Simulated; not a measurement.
# Tc of YbP (Fm-3m) from its phonons, part 2 of 2

What Tc do the phonons of YbP (Fm-3m) give, and how does it depend on μ*? The cell shown first is a relaxed one, from steps not shown here.

DFT PBEsol, scalar-relativistic, plane waves, PAW.

So far, log mean phonon energy ħω_log (meV): step 2 (coupling and resistivity: q 2×2×2, k 8×8×8, scattering …) 20.3.

## (3) Resistivity: q 3×3×3, k 9×9×9, scattering 12×12×12

The next rung changes the q mesh, which sets the reach of the force constants and couplings; the k mesh of the density and its response.

Contents of input.yaml:

```yaml
crystal:
  lattice:
    - [0.0, 2.7580056337, 2.7580056337]
    - [2.7580056337, 0.0, 2.7580056337]
    - [2.7580056337, 2.7580056337, 0.0]
  atoms:
    - { symbol: Yb, position: [0.5, 0.5, 0.5] }
    - { symbol: P, position: [0.0, 0.0, 0.0] }
kpoints:
  mp_grid: { grid: [9, 9, 9] }
hamiltonian:
  xc: pbesol
scf:
  occupations: { method: methfessel_paxton, width: 0.2 }
output:
  eigenvalues: true
phonons:
  method: dfpt
  qmesh: [3, 3, 3]
  temperatures: { t_max: 1000, t_step: 50 }
  qpath:
    path:
      - [[0.0, 0.0, 0.0], [0.5, 0.0, 0.5], [0.625, 0.25, 0.625]]
      - [[0.375, 0.375, 0.75], [0.0, 0.0, 0.0], [0.5, 0.5, 0.5], [0.5, 0.25, 0.75], [0.5, 0.0, 0.5]]
    npoints: 10
  electrical_resistivity:
    mesh: [12, 12, 12]
    temperatures: [20.0, 50.0, 77.0, 100.0, 150.0, 200.0, 300.0, 400.0, 600.0, 800.0]
  superconductivity: { mesh: [12, 12, 12] }
```

Launch:

```bash
dft run input.yaml --threads 4 --pin off --max-ram 10240MiB --backend cpu --events-out ev --progress --plain --runs-dir out
```

Numbers of over 12 decimals in the logs are rounded to 6 here.

Log:

```text
[...]
Crystal: 2 atoms, lattice volume = 41.958 Å³
Basis set: ecut = 420 eV, 869 PW (Γ), exchange–correlation on 54×54×54 points (8 copies of the dense FFT grid, shifted against one another)
Bands: 19, of which v1, the nominal top of the filled ones, is band 15 counted from 1 (14 counted from 0)
Symmetry: 48 space group operations
k-points: 35 of 729
[...]
SCF iter   1: F=—  HF=-14420.434242 eV  |F-HF|=—  |Δ(HF+E_count)|=         —  Δρ=1.74e-1  dr2=1.25e1  ethr=3.10e-3  ⟨swp⟩=5.4  Hψ=3244  notcnv=0
[...]
SCF iter  13: F=-14419.017431 eV  HF=-14419.017431 eV  |F-HF|=3.64e-12  |Δ(HF+E_count)|=  3.64e-12  S|Δr|=    0.00e0  Δρ=6.81e-8  dr2=1.01e-12  ethr=1.00e-12  ⟨swp⟩=6.9  Hψ=4377  notcnv=0
SCF 1 converged in 13 iterations: F = -14419.017431 eV  dr2 = 1.01e-12
[...]
NSCF: frozen V_eff on 35 k-points
[...]
SCF iter   1: F=—  HF=-14420.434242 eV  |F-HF|=—  |Δ(HF+E_count)|=         —  Δρ=1.74e-1  dr2=1.25e1  ethr=3.10e-3  ⟨swp⟩=5.4  Hψ=3244  notcnv=0
[...]
SCF iter  13: F=-14419.017431 eV  HF=-14419.017431 eV  |F-HF|=0.00e0  |Δ(HF+E_count)|=  3.64e-12  S|Δr|=    0.00e0  Δρ=6.81e-8  dr2=1.01e-12  ethr=1.00e-12  ⟨swp⟩=3.3  Hψ=2509  notcnv=0
SCF 2 converged in 13 iterations: F = -14419.017431 eV  dr2 = 1.01e-12
[...]
SCF converged after 13 iterations
[...]
Free energy (F): -14419.017431 eV
[...]
Internal energy: -14419.110409 eV  (E = F + TS)
E sigma→0 (E₀):  -14419.040676 eV
Entropy (-TS):   0.092978 eV (46.489 meV/atom)
Fermi energy:    11.564244 eV
[...]
--- Band table (eV; the first three rows and the last of 35) ---
  k-point 0: bands = [... 11 lower, 11.3392, 13.1140, 13.1140, 13.1140, 14.3239, 14.3239, 14.3239, 15.2948]
  k-point 1: bands = [... 11 lower, 11.3395, 12.2017, 12.5180, 12.5180, 14.6431, 14.6431, 14.6855, 16.1021]
  k-point 2: bands = [... 11 lower, 11.3405, 11.4861, 11.7688, 11.7688, 14.9845, 15.3502, 15.3502, 17.7149]
  k-point 34: bands = [... 11 lower, 11.2804, 11.2818, 11.3821, 11.4459, 15.4171, 16.1970, 16.9907, 18.9878]
[...]
ASR residual: 6.261e-6 → 0.000e0 eV/Å²; symmetrization residual: 6.561e-8 eV/Å²
  ASR residual per site (eV/Å²): 2.46e-6 6.26e-6
  Γ frequencies (cm⁻¹): 0.00 0.00 0.00 249.69 249.69 249.69
--- Phonons (arbitrary-q DFPT): 4 irreducible q on the 3×3×3 mesh ---
[...]
interpolated dispersion: 62 rows × 6 modes
[...]
--- Electrical resistivity: potentials and phonons of a 3×3×3 supercell ---
[...]
at the Fermi level of each mesh (of a tensor a third of its trace):
[...]
12×12×12                     1.6096              4.2205    0.1446    0.1708          20.322
          6×6×6                     1.5317              3.5855    0.1153    0.1487          20.163
          3×3×3                     0.7963              1.7241    0.1197    0.7727          20.762
  resistivity on the deck's mesh, µΩ·cm:
[...]
20.00     1.3139e-2              no     1.3139e-2     1.3139e-2     1.3139e-2       2.2881e-2         1.9154e-2
     50.00     3.2369e-1              no     3.2369e-1     3.2369e-1     3.2369e-1       4.3155e-1         3.5856e-1
     77.00     9.6862e-1              no     9.6862e-1     9.6862e-1     9.6862e-1        1.2268e0          1.0079e0
    100.00      1.7466e0              no      1.7466e0      1.7466e0      1.7466e0        2.1301e0          1.7790e0
    150.00      3.7290e0              no      3.7290e0      3.7290e0      3.7290e0        4.3156e0          3.7369e0
    200.00      5.7377e0              no      5.7377e0      5.7377e0      5.7377e0        6.5140e0          5.7241e0
    300.00      9.5869e0              no      9.5869e0      9.5869e0      9.5869e0        1.0784e1          9.5389e0
    400.00      1.3333e1              no      1.3333e1      1.3333e1      1.3333e1        1.4980e1          1.3250e1
    600.00      2.0893e1              no      2.0893e1      2.0893e1      2.0893e1        2.3450e1          2.0709e1
    800.00      2.8832e1              no      2.8832e1      2.8832e1      2.8832e1        3.2300e1          2.8490e1
[...]
vibrations of 27 cells: unjudged by the run; compare a larger repeat
[...]
--- Superconductivity: potentials and phonons of a 3×3×3 supercell ---
           mesh         λ    ħω_log (meV)  μ* declared at (meV)
       12×12×12    0.1446          20.322               24.912
          6×6×6    0.1153          20.163               24.700
          3×3×3    0.1197          20.762               24.899
  λ by the species' shares of the modes' patterns: Yb 0.0562, P 0.0884
[...]
0.08      0.000         0.000    none_found    none_found    none_found    none_found     none_found
      0.10      0.000         0.000    none_found    none_found    none_found    none_found     none_found
      0.12      0.000         0.000    none_found    none_found    none_found    none_found     none_found
      0.13      0.000         0.000    none_found    none_found    none_found    none_found     none_found
      0.14          -             -    none_found    none_found    none_found    none_found     none_found
      0.16          -             -    none_found    none_found    none_found    none_found     none_found
      0.20          -             -    none_found    none_found    none_found    none_found     none_found
  none_found: no transition down to 0.1 K
[...]
vibrations of 27 cells: unjudged by the run; compare a larger repeat
[...]
```

The job ended after 3.7 min (4 threads of Arm Neoverse V1, shared host; peak memory 3 GiB; 14 min of CPU time).

This step gave:

```yaml
zero_point_energy: 0.06334 eV/cell
highest_frequency_solved_or_plainly_interpolated: 269.9 cm⁻¹
debye_temperature_second_moment: 348 K
resistivity_at_300_k: 9.587 μΩ cm
coupling_constant_lambda: 0.1446
log_mean_phonon_energy_omega_log: 20.32 meV
transport_coupling_constant_lambda_tr: 0.1708, 0.1708, 0.1708 (xx, yy, zz)
second_moment_phonon_energy_omega: 24.91 meV
coupling_lambda_by_branch: 0.0218, 0.018, 0.0151, 0.0395, 0.0287, 0.0216 (branches by rank of frequency)
```

An empty cell: under 1 mK by a formula, or no transition down to the floor of the Eliashberg search. Transition temperatures:

```
  μ*  McMillan Tc (K)  Allen–Dynes Tc (K)
0.08                -                   -
 0.1                -                   -
0.12                -                   -
0.13                -                   -
0.14                -                   -
0.16                -                   -
 0.2                -                   -
```

The value for the log mean phonon energy ħω_log stays at 20.3 meV, as in step 2 (changed since: k-mesh 9×9×9 and q mesh 3×3×3).

## (4) Resistivity: q 4×4×4, k 12×12×12, scattering 16×16×16

The next rung changes the q mesh, which sets the reach of the force constants and couplings; the k mesh of the density and its response; the scattering mesh, which samples the Fermi surface.

input.yaml, the sections that differ from step 3:

```yaml
kpoints:
  mp_grid: { grid: [12, 12, 12] }
phonons:
  method: dfpt
  qmesh: [4, 4, 4]
  temperatures: { t_max: 1000, t_step: 50 }
  qpath:
    path:
      - [[0.0, 0.0, 0.0], [0.5, 0.0, 0.5], [0.625, 0.25, 0.625]]
      - [[0.375, 0.375, 0.75], [0.0, 0.0, 0.0], [0.5, 0.5, 0.5], [0.5, 0.25, 0.75], [0.5, 0.0, 0.5]]
    npoints: 10
  electrical_resistivity:
    mesh: [16, 16, 16]
    temperatures: [20.0, 50.0, 77.0, 100.0, 150.0, 200.0, 300.0, 400.0, 600.0, 800.0]
  superconductivity: { mesh: [16, 16, 16] }
# crystal, hamiltonian, scf, output: as in step 3
```

Log:

```text
[...]
Crystal: 2 atoms, lattice volume = 41.958 Å³
Basis set: ecut = 420 eV, 869 PW (Γ), exchange–correlation on 54×54×54 points (8 copies of the dense FFT grid, shifted against one another)
Bands: 19, of which v1, the nominal top of the filled ones, is band 15 counted from 1 (14 counted from 0)
Symmetry: 48 space group operations
k-points: 72 of 1728
[...]
SCF iter   1: F=—  HF=-14420.434304 eV  |F-HF|=—  |Δ(HF+E_count)|=         —  Δρ=1.74e-1  dr2=1.25e1  ethr=3.10e-3  ⟨swp⟩=5.3  Hψ=6701  notcnv=0
[...]
SCF iter  14: F=-14419.017389 eV  HF=-14419.017389 eV  |F-HF|=3.64e-12  |Δ(HF+E_count)|=  3.64e-12  S|Δr|=    0.00e0  Δρ=3.40e-8  dr2=5.38e-13  ethr=1.00e-12  ⟨swp⟩=6.6  Hψ=7016  notcnv=0
SCF 1 converged in 14 iterations: F = -14419.017389 eV  dr2 = 5.38e-13
[...]
SCF iter   1: F=—  HF=-14420.434304 eV  |F-HF|=—  |Δ(HF+E_count)|=         —  Δρ=1.74e-1  dr2=1.25e1  ethr=3.10e-3  ⟨swp⟩=5.3  Hψ=6701  notcnv=0
[...]
SCF iter  14: F=-14419.017389 eV  HF=-14419.017389 eV  |F-HF|=1.82e-12  |Δ(HF+E_count)|=  7.28e-12  S|Δr|=    0.00e0  Δρ=3.43e-8  dr2=5.48e-13  ethr=1.00e-12  ⟨swp⟩=3.6  Hψ=3791  notcnv=0
SCF 2 converged in 14 iterations: F = -14419.017389 eV  dr2 = 5.48e-13
[...]
SCF converged after 14 iterations
[...]
Free energy (F): -14419.017389 eV
[...]
Internal energy: -14419.112915 eV  (E = F + TS)
E sigma→0 (E₀):  -14419.041270 eV
Entropy (-TS):   0.095526 eV (47.763 meV/atom)
Fermi energy:    11.572503 eV
[...]
--- Band table (eV; the first three rows and the last of 72) ---
  k-point 0: bands = [... 11 lower, 11.3459, 13.1155, 13.1155, 13.1155, 14.3248, 14.3248, 14.3248, 15.2959]
  k-point 1: bands = [... 11 lower, 11.3461, 12.5004, 12.7285, 12.7285, 14.5236, 14.5236, 14.5936, 15.7831]
  k-point 2: bands = [... 11 lower, 11.3467, 11.7325, 12.1124, 12.1124, 14.8338, 14.9512, 14.9512, 16.8628]
  k-point 71: bands = [... 11 lower, 11.2859, 11.2859, 11.3891, 11.4434, 15.9154, 15.9154, 16.5365, 18.9473]
[...]
ASR residual: 1.480e-5 → 0.000e0 eV/Å²; symmetrization residual: 4.892e-8 eV/Å²
  ASR residual per site (eV/Å²): 1.48e-5 5.65e-6
  Γ frequencies (cm⁻¹): 0.00 0.00 0.00 249.75 249.75 249.75
--- Phonons (arbitrary-q DFPT): 8 irreducible q on the 4×4×4 mesh ---
[...]
interpolated dispersion: 62 rows × 6 modes
[...]
--- Electrical resistivity: potentials and phonons of a 4×4×4 supercell ---
[...]
at the Fermi level of each mesh (of a tensor a third of its trace):
[...]
16×16×16                     1.6067              4.2495    0.1499    0.1763          19.899
          8×8×8                     1.5827              3.7961    0.1140    0.1463          19.151
          4×4×4                     1.3385              2.8317    0.1147    0.1525          20.803
  resistivity on the deck's mesh, µΩ·cm:
[...]
20.00     1.4963e-2              no     1.4963e-2     1.4963e-2     1.4963e-2       2.5243e-2         2.5662e-2
     50.00     3.2820e-1              no     3.2820e-1     3.2820e-1     3.2820e-1       4.3740e-1         3.7603e-1
     77.00     9.7762e-1              no     9.7762e-1     9.7762e-1     9.7762e-1        1.2473e0          1.0381e0
    100.00      1.7591e0              no      1.7591e0      1.7591e0      1.7591e0        2.1672e0          1.8208e0
    150.00      3.7395e0              no      3.7395e0      3.7395e0      3.7395e0        4.3855e0          3.7968e0
    200.00      5.7366e0              no      5.7366e0      5.7366e0      5.7366e0        6.6073e0          5.7931e0
    300.00      9.5493e0              no      9.5493e0      9.5493e0      9.5493e0        1.0902e1          9.6137e0
    400.00      1.3256e1              no      1.3256e1      1.3256e1      1.3256e1        1.5100e1          1.3331e1
    600.00      2.0756e1              no      2.0756e1      2.0756e1      2.0756e1        2.3534e1          2.0833e1
    800.00      2.8643e1              no      2.8643e1      2.8643e1      2.8643e1        3.2285e1          2.8677e1
[...]
vibrations of 64 cells: unjudged by the run; compare a larger repeat
[...]
--- Superconductivity: potentials and phonons of a 4×4×4 supercell ---
           mesh         λ    ħω_log (meV)  μ* declared at (meV)
       16×16×16    0.1499          19.899               24.743
          8×8×8    0.1140          19.151               24.137
          4×4×4    0.1147          20.803               24.903
  λ by the species' shares of the modes' patterns: Yb 0.0581, P 0.0918
[...]
0.08      0.000         0.000    none_found    none_found    none_found    none_found     none_found
      0.10      0.000         0.000    none_found    none_found    none_found    none_found     none_found
      0.12      0.000         0.000    none_found    none_found    none_found    none_found     none_found
      0.13      0.000         0.000    none_found    none_found    none_found    none_found     none_found
      0.14          -             -    none_found    none_found    none_found    none_found     none_found
      0.16          -             -    none_found    none_found    none_found    none_found     none_found
      0.20          -             -    none_found    none_found    none_found    none_found     none_found
  none_found: no transition down to 0.1 K
[...]
vibrations of 64 cells: unjudged by the run; compare a larger repeat
[...]
```

It took 15 min on 4 threads; peak memory 6.7 GiB; 60 min of CPU time.

This step gave:

```yaml
zero_point_energy: 0.06319 eV/cell
highest_frequency_solved_or_plainly_interpolated: 269 cm⁻¹
debye_temperature_second_moment: 347 K
resistivity_at_300_k: 9.549 μΩ cm
coupling_constant_lambda: 0.1499
density_of_states_at_the_fermi_level: 1.607 states/eV a spin and cell
log_mean_phonon_energy_omega_log: 19.9 meV
transport_coupling_constant_lambda_tr: 0.1763, 0.1763, 0.1763 (xx, yy, zz)
drude_plasma_energy: 4.249, 4.249, 4.249 eV (xx, yy, zz)
resistivity_times_mean_free_path: 8.49, 8.49, 8.49 × 10⁻¹⁶ Ω m² (xx, yy, zz)
second_moment_phonon_energy_omega: 24.74 meV
coupling_lambda_by_branch: 0.0232, 0.0186, 0.015, 0.0424, 0.029, 0.0217 (branches by rank of frequency)
```

An empty cell: under 1 mK by a formula, or no transition down to the floor of the Eliashberg search. Transition temperatures:

| μ* | McMillan Tc (K) | Allen–Dynes Tc (K) |
| --- | --- | --- |
| 0.08 | - | - |
| 0.1 | - | - |
| 0.12 | - | - |
| 0.13 | - | - |
| 0.14 | - | - |
| 0.16 | - | - |
| 0.2 | - | - |

The Eliashberg function α²F has structure finer than the step of the table below, so its rows give means over 2.5 meV, whole bins alone (the curve runs from 0.13 to 33.2 meV). Peaks (meV: height): α²F 31.13: 0.662; α²F tr 28.79: 0.430, 31.13: 0.820.

Table of Eliashberg function α²F by phonon energy; means over each step:

```csv
phonon energy (meV),α²F,α²F tr
2.5,0.00117,4.2e-4
5.0,0.00354,0.00248
7.5,0.00811,0.00656
10.0,0.0364,0.0343
12.5,0.0435,0.0519
15.0,0.0301,0.0410
17.5,2.0e-4,3.7e-4
20.0,0,0
22.5,0,0
25.0,0,0
27.5,0.106,0.152
30.0,0.324,0.396
```

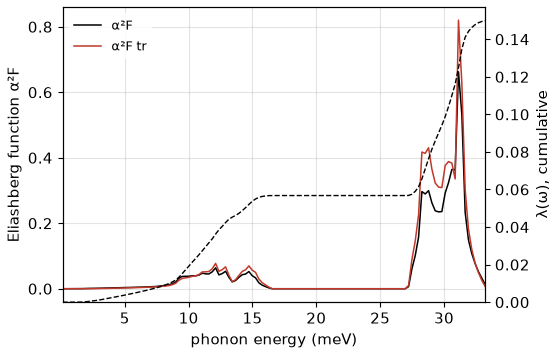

Eliashberg function α²F against phonon energy. The dashed line is the running λ.

The Eliashberg function α²F has structure finer than the step of the table below, so its rows give means over 2 meV, whole bins alone (the curve runs from 0.13 to 33.2 meV). Peaks (meV: height): α²F 31.1: 0.662; Yb 12.1: 0.0597, 12.9: 0.0516, 14.7: 0.0515, 31.1: 0.062; P 31.1: 0.600.

The Eliashberg function α²F by phonon energy; means over each step:

```csv
phonon energy (meV),α²F,Yb,P
2,6.8e-4,5.8e-4,1.0e-4
4,0.00263,0.00223,3.8e-4
6,0.00459,0.00392,6.4e-4
8,0.0104,0.00916,0.00128
10,0.0374,0.0336,0.00386
12,0.0489,0.0459,0.00305
14,0.0375,0.0363,0.00112
16,0.0116,0.0114,1.9e-4
18,0,0,0
20,0,0,0
22,0,0,0
24,0,0,0
26,5.7e-5,0,5.7e-5
28,0.168,0.00367,0.164
30,0.300,0.0207,0.280
32,0.230,0.0204,0.209
```

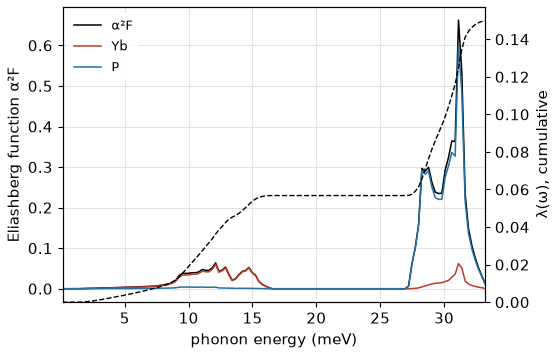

Eliashberg function α²F against phonon energy. The dashed line is the running λ.

## (5) What came out

```
meshes                        : q 4×4×4, k 12×12×12, scattering 16×16×16
coupling constant λ           : 0.150
log mean phonon energy ħω_log : 19.9 meV
```

**Reading.** In the last run (PBEsol, q 4×4×4, k 12×12×12, scattering 16×16×16), with λ = 0.15 and ħω_log = 19.9 meV, Tc at μ* = 0.13 is under 1 mK by the formulas. In that run Allen and Dynes's formula gives no transition above 0.05 K at μ* = 0.10 or more. By the run's own test λ is not converged in the fine mesh: it moves by 24 % between the two finest. The run's transport test calls it not converged in the mesh; ρ(300 K) moves by 4 % in the component that moves most. Over the runs, λ takes the values 0.145, 0.145 and 0.150, in the order shown. In this family the pairing and the mass enhancement may come from spin or valence fluctuations and not from phonons. μ* is a typed number, phonons are harmonic, and spin fluctuations are left out; with λ this near or under μ*(1 + 0.62 λ), the formulas give Tc only to its order of magnitude, or none.

[Logs are printed without paths, hosts, clocks, repeated set-up lines and the standing remarks that a program may print on its own settings, such as how far it seeks lower states.]

[Hosts, paths, dates, database ids (printed as entryN), source tags and the programs' standing remarks are cut or masked in the printed files.]
